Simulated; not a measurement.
# CH6BClGe: one molecule under many settings

How do the results and run time of CH6BClGe respond when the settings are drawn wide?

Computed with an electronic-structure code, Gaussian basis. Level: the settings change from run to run.

### Step 1. The geometry

An earlier PBE0-D4 in a triple-zeta def2 set relaxation fixed the geometry.

SMILES `B[CH2][GeH2][Cl]`, 10 atoms, charge 0, spin multiplicity 1.

Atoms are counted from 1 here; the program's logs count them from 0.

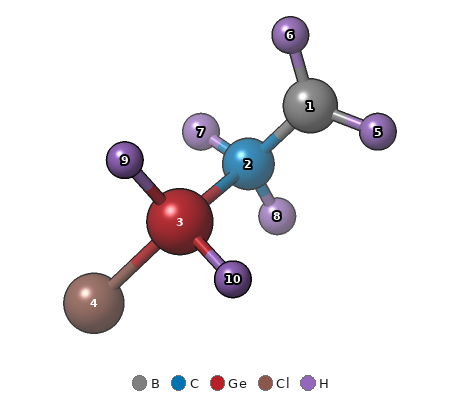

The geometry (boron grey, carbon blue, germanium red, chlorine brown, hydrogen purple); atoms are numbered from 1 in the order of the file.

Coordinates:

```
atom    x (Å)    y (Å)    z (Å)
  B1  -1.5334   0.5233  -0.0649
  C2  -0.4554  -0.4696  -0.5185
 Ge3   1.2093   0.0305   0.4101
 Cl4   2.7060  -1.3771  -0.2553
  H5  -1.6911   1.5593  -0.6448
  H6  -2.1823   0.3113   0.9192
  H7  -0.6113  -1.5063  -0.2110
  H8  -0.1797  -0.4154  -1.5743
  H9   1.1073  -0.1299   1.9318
 H10   1.7138   1.4226   0.0108
```

### Step 2. r2SCAN50/aug-cc-pVDZ

This run has density fitting with def2-universal-jkfit.

File in.yaml:

```yaml
crystal:
  periodic: [false, false, false]
  atoms:
    - {symbol: B, position_ang: [-1.533398, 0.523298, -0.064925]}
    - {symbol: C, position_ang: [-0.455429, -0.469572, -0.518477]}
    - {symbol: Ge, position_ang: [1.209325, 0.030515, 0.410064]}
    - {symbol: Cl, position_ang: [2.705958, -1.377057, -0.255318]}
    - {symbol: H, position_ang: [-1.691111, 1.559288, -0.644839]}
    - {symbol: H, position_ang: [-2.182326, 0.311317, 0.919180]}
    - {symbol: H, position_ang: [-0.611329, -1.506324, -0.210963]}
    - {symbol: H, position_ang: [-0.179712, -0.415390, -1.574279]}
    - {symbol: H, position_ang: [1.107330, -0.129872, 1.931789]}
    - {symbol: H, position_ang: [1.713792, 1.422596, 0.010770]}
basis:
  gaussian: {orbitals: aug-cc-pVDZ, fitting: {mean_field: def2-universal-jkfit}}
hamiltonian: {xc: {name: r2SCAN50}}
output: {forces: true}
```

The run is started by

```sh
$ dft run in.yaml --threads 4 --pin off --events-out ev --progress --plain --max-ram 10444MiB
```

The program printed (excerpt; [...] marks lines left out):

```text
Functional definition: r2SCAN50
  name "r2SCAN50"
  cite "Bursch, Neugebauer, Ehlert & Grimme, J. Chem. Phys. 156, 134105 (2022) doi:10.1063/5.0086040"
  cite "Furness, Kaplan, Ning, Perdew & Sun, J. Phys. Chem. Lett. 11, 8208 (2020) doi:10.1021/acs.jpclett.0c02405"
  cite "Furness, Kaplan, Ning, Perdew & Sun, J. Phys. Chem. Lett. 11, 9248 (2020) doi:10.1021/acs.jpclett.0c03077"
  parent r2scan
[...]
652 factors; integrals over basis functions are off by at most 3.4e-1 eV
[...]
mean field -70848.74939622 eV, -2603.6435173040 hartree, gradient 8.8e-5 eV, S^2 0.000000; 0 other end points of the search recorded, 0 dependent functions left out
[...]
reference -70848.74941372 eV, -2603.6435179472 hartree; 33, 33 occupied and 130, 130 virtual orbitals, 652 factors
Total energy: -70848.74941372 eV, -2603.6435179472 hartree
Atom 0 at    -1.533398     0.523298    -0.064925 Å, force    -0.042709     0.025713     0.007006 eV/Å
Atom 1 at    -0.455429    -0.469572    -0.518477 Å, force     0.306324    -0.024554     0.076932 eV/Å
Atom 2 at     1.209325     0.030515     0.410064 Å, force    -0.218566     0.126316     0.033127 eV/Å
Atom 3 at     2.705958    -1.377057    -0.255318 Å, force     0.003983     0.004351     0.005020 eV/Å
Atom 4 at    -1.691111     1.559288    -0.644839 Å, force     0.007146    -0.008681    -0.001586 eV/Å
Atom 5 at    -2.182326     0.311317     0.919180 Å, force     0.007844    -0.006053    -0.005212 eV/Å
Atom 6 at    -0.611329    -1.506324    -0.210963 Å, force    -0.011135     0.071861    -0.030193 eV/Å
Atom 7 at    -0.179712    -0.415390    -1.574279 Å, force    -0.041889    -0.005359     0.067125 eV/Å
Atom 8 at     1.107330    -0.129872     1.931789 Å, force     0.035176     0.012219    -0.204808 eV/Å
Atom 9 at     1.713792     1.422596     0.010770 Å, force    -0.046175    -0.195814     0.052590 eV/Å
Dipole moment:    -0.257590     0.153278     0.043757 e Å
```

Run time: 7.5 s. Hardware: 4 threads, shared host.

Largest force 0.317 eV/Å, dipole 1.45 D.

### Step 3. B3LYP5/def2-TZVPD

Set apart from the defaults: charge +1, multiplicity 2, atoms shaken by 0.15 Å.

File in.yaml:

```yaml
crystal:
  periodic: [false, false, false]
  atoms:
    - {symbol: B, position_ang: [-1.387227, 0.594517, 0.055755]}
    - {symbol: C, position_ang: [-0.651159, -0.415510, -0.361775]}
    - {symbol: Ge, position_ang: [1.379399, -0.074151, 0.339321]}
    - {symbol: Cl, position_ang: [2.643534, -1.353248, -0.406263]}
    - {symbol: H, position_ang: [-1.706042, 1.464600, -0.877532]}
    - {symbol: H, position_ang: [-1.860856, 0.612018, 0.992904]}
    - {symbol: H, position_ang: [-0.616811, -1.588890, -0.233049]}
    - {symbol: H, position_ang: [-0.357156, -0.413376, -1.393715]}
    - {symbol: H, position_ang: [1.023022, -0.283348, 1.566909]}
    - {symbol: H, position_ang: [1.820869, 1.456245, 0.001590]}
basis:
  gaussian: {orbitals: def2-TZVPD}
total_charge: 1
magnetization: {spin_polarized: true, initial_magnetization: 1}
hamiltonian: {xc: {name: B3LYP5}}
output: {forces: true}
```

The command is unchanged.

The program printed (excerpt; [...] marks lines left out):

```text
Functional definition: B3LYP5
  name "B3LYP5"
  cite "Stephens, Devlin, Chabalowski & Frisch, J. Phys. Chem. 98, 11623 (1994) doi:10.1021/j100096a001"
  cite "Becke, Phys. Rev. A 38, 3098 (1988) doi:10.1103/PhysRevA.38.3098"
  cite "Lee, Yang & Parr, Phys. Rev. B 37, 785 (1988) doi:10.1103/PhysRevB.37.785"
  cite "Vosko, Wilk & Nusair, Can. J. Phys. 58, 1200 (1980) doi:10.1139/p80-159"
[...]
1355 factors; their error is unknown
[...]
mean field -70835.72468299 eV, -2603.1648679213 hartree, gradient 4.3e-5 eV, S^2 0.755695; 4 other end points of the search recorded, 0 dependent functions left out
[...]
reference -70835.72498307 eV, -2603.1648789490 hartree; 33, 32 occupied and 195, 196 virtual orbitals, 1355 factors
Total energy: -70835.72498307 eV, -2603.1648789490 hartree
Atom 0 at    -1.387227     0.594517     0.055755 Å, force    -3.528525     5.304225    -1.268071 eV/Å
Atom 1 at    -0.651159    -0.415510    -0.361775 Å, force     5.324526    -8.508768    -3.931296 eV/Å
Atom 2 at     1.379399    -0.074151     0.339321 Å, force     0.075167     5.952415    -4.481936 eV/Å
Atom 3 at     2.643534    -1.353248    -0.406263 Å, force     2.599448    -3.049759    -1.845236 eV/Å
Atom 4 at    -1.706042     1.464600    -0.877532 Å, force    -0.047141    -0.864490     0.856272 eV/Å
Atom 5 at    -1.860856     0.612018     0.992904 Å, force    -2.014502     1.395496     4.495346 eV/Å
Atom 6 at    -0.616811    -1.588890    -0.233049 Å, force    -1.273411     2.040289     0.475577 eV/Å
Atom 7 at    -0.357156    -0.413376    -1.393715 Å, force     1.273826     0.402024    -1.103427 eV/Å
Atom 8 at     1.023022    -0.283348     1.566909 Å, force    -1.831147    -1.373038     6.745034 eV/Å
Atom 9 at     1.820869     1.456245     0.001590 Å, force    -0.578241    -1.298392     0.057737 eV/Å
Dipole moment:    -0.758445     0.213381    -0.097247 e Å
```

Run time: 26 s. Hardware: 4 threads, shared host; peak memory 0.86 GiB.

Largest force 10.780 eV/Å, ⟨S²⟩ 0.756.

### Step 4. HF/cc-pVTZ-DK

This run has charge +1, multiplicity 2, high accuracy.

File in.yaml:

```yaml
crystal:
  periodic: [false, false, false]
  atoms:
    - {symbol: B, position_ang: [-1.533398, 0.523298, -0.064925]}
    - {symbol: C, position_ang: [-0.455429, -0.469572, -0.518477]}
    - {symbol: Ge, position_ang: [1.209325, 0.030515, 0.410064]}
    - {symbol: Cl, position_ang: [2.705958, -1.377057, -0.255318]}
    - {symbol: H, position_ang: [-1.691111, 1.559288, -0.644839]}
    - {symbol: H, position_ang: [-2.182326, 0.311317, 0.919180]}
    - {symbol: H, position_ang: [-0.611329, -1.506324, -0.210963]}
    - {symbol: H, position_ang: [-0.179712, -0.415390, -1.574279]}
    - {symbol: H, position_ang: [1.107330, -0.129872, 1.931789]}
    - {symbol: H, position_ang: [1.713792, 1.422596, 0.010770]}
basis:
  gaussian: {orbitals: cc-pVTZ-DK}
total_charge: 1
magnetization: {spin_polarized: true, initial_magnetization: 1}
hamiltonian: {xc: {name: HF}}
accuracy: high
```

The command is unchanged.

The program printed (excerpt; [...] marks lines left out):

```text
Functional definition: HF
  name "HF"
  cite "Fock, Z. Phys. 61, 126 (1930) doi:10.1007/BF01340294"
  parent pbe
[...]
3794 factors; integrals over basis functions are off by at most 5.3e-9 eV
[...]
mean field -71396.63155215 eV, -2623.7778151665 hartree, gradient 3.0e-8 eV, S^2 0.767760; 3 other end points of the search recorded, 0 dependent functions left out
reference -71396.63155215 eV, -2623.7778151665 hartree; 33, 32 occupied and 188, 189 virtual orbitals, 3794 factors
Total energy: -71396.63155215 eV, -2623.7778151665 hartree
Relativity: scalar
```

Wall time 2.4 min (4 threads, shared host); peak memory 1.6 GiB.

⟨S²⟩ 0.768.

### Step 5. B2PLYP/pcseg-2

Set apart from the defaults: charge -1, multiplicity 2, relativity set to scalar.

in.yaml, as its differences from that of step 4:

```diff
@@ -14,6 +14,6 @@
 basis:
-  gaussian: {orbitals: cc-pVTZ-DK}
-total_charge: 1
+  gaussian: {orbitals: pcseg-2}
+total_charge: -1
 magnetization: {spin_polarized: true, initial_magnetization: 1}
-hamiltonian: {xc: {name: HF}}
-accuracy: high
+hamiltonian: {xc: {name: B2PLYP}, pseudopotentials: {relativity: scalar}}
+output: {forces: true}
```

Launched as before.

The program printed (excerpt; [...] marks lines left out):

```text
Functional definition: B2PLYP
  name "B2PLYP"
  cite "Grimme, J. Chem. Phys. 124, 034108 (2006) doi:10.1063/1.2148954"
  cite "Becke, Phys. Rev. A 38, 3098 (1988) doi:10.1103/PhysRevA.38.3098"
  cite "Lee, Yang & Parr, Phys. Rev. B 37, 785 (1988) doi:10.1103/PhysRevB.37.785"
[...]
1327 factors; integrals over basis functions are off by at most 1.2e-3 eV
[...]
mean field -71336.60405453 eV, -2621.5718453172 hartree, gradient 9.4e-6 eV, S^2 0.756653; 0 other end points of the search recorded, 0 dependent functions left out
16 core orbitals not correlated: weight in the atoms' cores, before any rotation towards them, 1.000 or more for the frozen orbitals, at most 0.000 for the correlated occupied ones
reference -71336.60425376 eV, -2621.5718526388 hartree; 18, 17 occupied and 187, 188 virtual orbitals, 1327 factors
second order -22.73946054 eV of doubles, -0.00000000 eV of singles
[...]
Relativity: scalar
Atom 0 at    -1.533398     0.523298    -0.064925 Å, force    -0.574068     0.675761     0.361915 eV/Å
Atom 1 at    -0.455429    -0.469572    -0.518477 Å, force     0.686001    -0.338718    -0.052830 eV/Å
Atom 2 at     1.209325     0.030515     0.410064 Å, force    -1.817865     0.875931     0.129336 eV/Å
Atom 3 at     2.705958    -1.377057    -0.255318 Å, force     1.687845    -1.205995    -0.440639 eV/Å
Atom 4 at    -1.691111     1.559288    -0.644839 Å, force    -0.025463     0.135275    -0.095896 eV/Å
Atom 5 at    -2.182326     0.311317     0.919180 Å, force    -0.098278    -0.045994     0.127957 eV/Å
Atom 6 at    -0.611329    -1.506324    -0.210963 Å, force     0.049628     0.006605    -0.197150 eV/Å
Atom 7 at    -0.179712    -0.415390    -1.574279 Å, force    -0.029502    -0.193256     0.054238 eV/Å
Atom 8 at     1.107330    -0.129872     1.931789 Å, force     0.100449     0.146850    -0.067458 eV/Å
Atom 9 at     1.713792     1.422596     0.010770 Å, force     0.021251    -0.056457     0.180529 eV/Å
Dipole moment:     1.214199    -0.428582     0.041791 e Å
```

Wall time 36 s (4 threads, shared host); peak memory 1.1 GiB.

Largest force 2.121 eV/Å, ⟨S²⟩ 0.757.

### Step 6. RPBE/def2-TZVP

Set apart from the defaults: charge -1, multiplicity 2, atoms shaken by 0.08 Å, D3(BJ) with three-body dispersion.

File in.yaml:

```yaml
crystal:
  periodic: [false, false, false]
  atoms:
    - {symbol: B, position_ang: [-1.550915, 0.412097, -0.030465]}
    - {symbol: C, position_ang: [-0.373046, -0.456798, -0.646202]}
    - {symbol: Ge, position_ang: [1.257089, 0.065542, 0.127258]}
    - {symbol: Cl, position_ang: [2.644772, -1.385208, -0.270019]}
    - {symbol: H, position_ang: [-1.688592, 1.589789, -0.482416]}
    - {symbol: H, position_ang: [-2.233006, 0.237056, 0.774002]}
    - {symbol: H, position_ang: [-0.672936, -1.421829, -0.221012]}
    - {symbol: H, position_ang: [-0.260374, -0.426321, -1.609960]}
    - {symbol: H, position_ang: [1.075274, -0.143366, 1.949012]}
    - {symbol: H, position_ang: [1.539266, 1.358376, 0.037205]}
basis:
  gaussian: {orbitals: def2-TZVP}
total_charge: -1
magnetization: {spin_polarized: true, initial_magnetization: 1}
hamiltonian: {xc: {name: RPBE}, dispersion: d3bjatm}
```

The command is unchanged.

The program printed:

```text
Functional definition: RPBE
  name "RPBE"
  cite "Hammer, Hansen & Nørskov, Phys. Rev. B 59, 7413 (1999) doi:10.1103/PhysRevB.59.7413"
  cite "Perdew, Burke & Ernzerhof, Phys. Rev. Lett. 77, 3865 (1996) doi:10.1103/PhysRevLett.77.3865"
  parameter kappa = 0.804
  parameter beta = 0.06672455060314922
  exchange = rpbe_x(kappa = kappa, mu = beta*pi^2/3)
  correlation = pbe_c(beta = beta)
1227 factors; their error is unknown
mean field evaluation 1: about -70836.7236 eV, gradient 4.7e1 eV
mean field evaluation 2: about -70729.5148 eV, gradient 1.2e2 eV
mean field evaluation 4: about -70846.9148 eV, gradient 1.1e1 eV
mean field evaluation 8: about -70847.8233 eV, gradient 1.3e-1 eV
mean field evaluation 16: about -70847.7958 eV, gradient 1.8e-3 eV
mean field -70847.79576332 eV, -2603.6084719411 hartree, gradient 1.7e-5 eV, S^2 0.753799; 2 other end points of the search recorded, 0 dependent functions left out
reference -70847.79581115 eV, -2603.6084736989 hartree; 34, 33 occupied and 149, 150 virtual orbitals, 1227 factors
Total energy: -70849.17215058 eV, -2603.6590532401 hartree
```

It took 6.5 s on 4 threads, shared host.

⟨S²⟩ 0.754.

[end of part 1 of 2]
